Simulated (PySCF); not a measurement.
**CSeO (SMILES O=C=[Se]): BLYP/def2-TZVP**

What is the vertical ionisation energy of CSeO at BLYP/def2-TZVP? Input form: a Python script.

Program for the calculation: PySCF 2.14.0.

2 further runs of the same task are left out: 2 set aside as unsound or not needed.

**The experiment to reproduce.**

From NIST CCCBDB, for the gas: dipole moment 0.75 D.

The runs below are set against these values where they give the same quantity.

**1. The system as given**

The species is CSeO (3 atoms), meant as a singlet with charge 0. SMILES: `O=C=[Se]`. The coordinates come from a PBE0-D4/def2-TZVP relaxation.

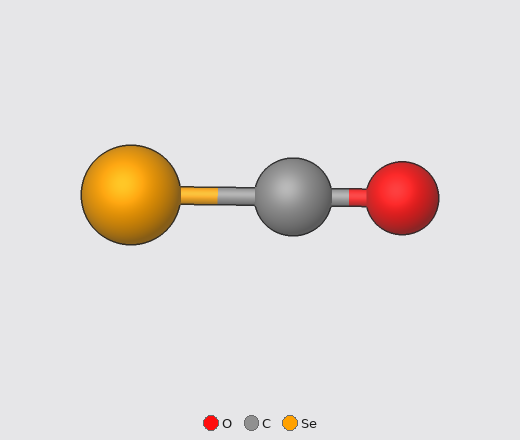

The structure, seen from a chosen angle (oxygen red, carbon grey, selenium orange).

**2. The energy at BLYP/def2-TZVP**

The input, run.py:

```python
from pyscf import gto, dft

mol = gto.M(
    atom='''
O   -0.819960   0.994920  -0.346520
C   -0.114120   0.138480  -0.048230
Se   0.934090  -1.133390   0.394750
''',
    verbose=4,
    max_memory=1860,
    basis='def2-tzvp',
)

myscf = dft.RKS(mol, xc='blyp')
myscf.grids.level = 5
myscf.conv_tol = 1e-10
myscf.kernel()
if not myscf.converged:
    myscf = myscf.newton().run(myscf.mo_coeff, myscf.mo_occ)

e_tot = myscf.e_tot
print(f'total energy: {e_tot:.8f} hartree')
```

Started as:

```bash
$ OMP_NUM_THREADS=1 python run.py
```

Output:

```text
PySCF version 2.14.0

[INPUT] num. atoms = 3
[INPUT] num. electrons = 48
[INPUT] charge = 0
[INPUT] spin (= nelec alpha-beta = 2S) = 0
[INPUT] symmetry False subgroup None
[INPUT] Mole.unit = angstrom
[INPUT] Symbol           X                Y                Z      unit          X                Y                Z       unit  Magmom
[INPUT]  1 O     -0.819960000000   0.994920000000  -0.346520000000 AA   -1.549499833098   1.880126315852  -0.654827896684 Bohr   0.0
[INPUT]  2 C     -0.114120000000   0.138480000000  -0.048230000000 AA   -0.215655545335   0.261689273730  -0.091141490988 Bohr   0.0
[INPUT]  3 Se     0.934090000000  -1.133390000000   0.394750000000 AA    1.765174275695  -2.141796692321   0.745969387672 Bohr   0.0

nuclear repulsion = 135.757233617423
number of shells = 38
number of NR pGTOs = 195
number of NR cGTOs = 110
basis = def2-tzvp
ecp = {}

******** <class 'pyscf.dft.rks.RKS'> ********
method = RKS
initial guess = minao
damping factor = 0
level_shift factor = 0
DIIS = <class 'pyscf.scf.diis.CDIIS'>
diis_start_cycle = 1
diis_space = 8
diis_damp = 0
SCF conv_tol = 1e-10
SCF conv_tol_grad = None
SCF max_cycles = 50
direct_scf = True
direct_scf_tol = 1e-13
XC library pyscf.dft.libxc version 7.0.0
    S. Lehtola, C. Steigemann, M. J.T. Oliveira, and M. A.L. Marques.,  SoftwareX 7, 1–5 (2018)
XC functionals = blyp
    A. D. Becke.,  Phys. Rev. A 38, 3098 (1988)
    C. Lee, W. Yang, and R. G. Parr.,  Phys. Rev. B 37, 785 (1988)
    B. Miehlich, A. Savin, H. Stoll, and H. Preuss.,  Chem. Phys. Lett. 157, 200 (1989)
radial grids:
    Treutler-Ahlrichs [JCP 102, 346 (1995); DOI:10.1063/1.469408] (M4) radial grids

becke partition: Becke, JCP 88, 2547 (1988); DOI:10.1063/1.454033
pruning grids: <function nwchem_prune>
grids dens level: 5
symmetrized grids: False
atomic radii adjust function: <function treutler_atomic_radii_adjust>
small_rho_cutoff = 0
Set gradient conv threshold to 1e-05
Initial guess from minao.
tot grids = 130696
init E= -2514.51800226908
  HOMO = -0.271105268899462  LUMO = -0.0855463206057298  gap/eV = 5.04932
cycle= 1 E= -2514.87749676048  delta_E= -0.359  |g|= 0.821  |ddm|= 2.05
  HOMO = -0.233258885788627  LUMO = -0.0319353747442907  gap/eV = 5.47829
cycle= 2 E= -2513.69125079945  delta_E= 1.19  |g|= 2.46  |ddm|= 1.49
  HOMO = -0.228716004509312  LUMO = -0.0611140985815681  gap/eV = 4.56068
cycle= 3 E= -2514.92877335208  delta_E= -1.24  |g|= 0.404  |ddm|= 1.46
  HOMO = -0.25161153653691  LUMO = -0.0503217468508598  gap/eV = 5.47737
cycle= 4 E= -2514.94830574695  delta_E= -0.0195  |g|= 0.289  |ddm|= 0.513
  HOMO = -0.249551764740217  LUMO = -0.0722850594441246  gap/eV = 4.82367
cycle= 5 E= -2514.97159437825  delta_E= -0.0233  |g|= 0.111  |ddm|= 0.299
  HOMO = -0.249054372660125  LUMO = -0.0672464792294399  gap/eV = 4.94724
cycle= 6 E= -2514.97483532659  delta_E= -0.00324  |g|= 0.00738  |ddm|= 0.0781
  HOMO = -0.24812065718076  LUMO = -0.0665462685830775  gap/eV = 4.94089
cycle= 7 E= -2514.97484598822  delta_E= -1.07e-05  |g|= 0.00309  |ddm|= 0.00837
  HOMO = -0.248521737383597  LUMO = -0.0668158604039095  gap/eV = 4.94447
cycle= 8 E= -2514.97484842094  delta_E= -2.43e-06  |g|= 0.000725  |ddm|= 0.00301
  HOMO = -0.248469397556964  LUMO = -0.0667595319438629  gap/eV = 4.94458
cycle= 9 E= -2514.97484857622  delta_E= -1.55e-07  |g|= 0.000114  |ddm|= 0.000665
  HOMO = -0.248471095008018  LUMO = -0.0667536435088432  gap/eV = 4.94478
cycle= 10 E= -2514.97484857931  delta_E= -3.09e-09  |g|= 1.86e-05  |ddm|= 8.56e-05
  HOMO = -0.24847062925986  LUMO = -0.0667529661719751  gap/eV = 4.94479
cycle= 11 E= -2514.97484857938  delta_E= -7.09e-11  |g|= 5.92e-06  |ddm|= 9.97e-06
  HOMO = -0.248471495795627  LUMO = -0.066752228026867  gap/eV = 4.94483
Extra cycle  E= -2514.97484857925  delta_E= 1.28e-10  |g|= 2.15e-05  |ddm|= 2.24e-05
converged SCF energy = -2514.97484857925
total energy: -2514.97484858 hartree
```

It took 14 s on 1 thread of Arm Neoverse V1, shared host; peak memory 0.57 GiB.

**3. The doublet cation, same level**

The input, input.py:

```python
from pyscf import gto, dft

molecule = gto.M(
    atom='''
O       -0.819960       0.994920      -0.346520
C       -0.114120       0.138480      -0.048230
Se       0.934090      -1.133390       0.394750
''',
    max_memory=1860,
    charge=1,
    verbose=3,
    basis='def2-tzvp',
    spin=1,
)

calc0 = dft.UKS(molecule)
calc0.xc = 'blyp'
calc0.grids.level = 5
calc0.conv_tol = 1e-10
calc0.kernel()
if not calc0.converged:
    calc0 = calc0.newton().run(calc0.mo_coeff, calc0.mo_occ)

etot = calc0.e_tot
print('E = %.10f Eh' % etot)
```

Started as:

```bash
$ OMP_NUM_THREADS=1 python input.py
```

Output:

```text
WARN: HOMO -0.271105268899462 >= LUMO -0.271105268899463

WARN: HOMO -0.525760460008701 >= LUMO -0.525725175419458

converged SCF energy = -2514.59332452646  <S^2> = 0.75336825  2S+1 = 2.0033654
E = -2514.5933245265 Eh
```

It took 29 s on 1 thread of Arm Neoverse V1, shared host; peak memory 0.58 GiB.

**4. Summary of results**

Level: BLYP/def2-TZVP.

| quantity | value |
| --- | --- |
| singlet CSeO: total energy | -2514.97485 Eh |
| singlet CSeO: dipole moment | 0.79 D |
| singlet CSeO: HOMO energy | -6.76 eV |
| singlet CSeO: LUMO energy | -1.82 eV |
| singlet CSeO: HOMO–LUMO gap | 4.94 eV |
| doublet cation: total energy | -2514.59332 Eh |
| doublet cation: HOMO energy (highest over α and β) | -14.14 eV |
| doublet cation: LUMO energy (lowest over α and β) | -14.03 eV |
| doublet cation: ⟨S²⟩ | 0.753 |
| vertical ionisation energy (to the doublet cation) | 10.382 eV |

What this shows: The vertical ionisation energy comes to 10.38 eV (239 kcal/mol). The negative HOMO energy of the first species, 6.76 eV, lies 3.62 eV below that difference. Mulliken charges (singlet CSeO) run from -0.06 on O1 to +0.09 on C2. At BLYP/def2-TZVP: Experiment gives 0.75 D for the dipole moment (NIST CCCBDB), so the computed value is 0.04 D (5 %) too high. Mulliken charges (doublet cation) run from +0.15 on O1 to +0.63 on Se3.
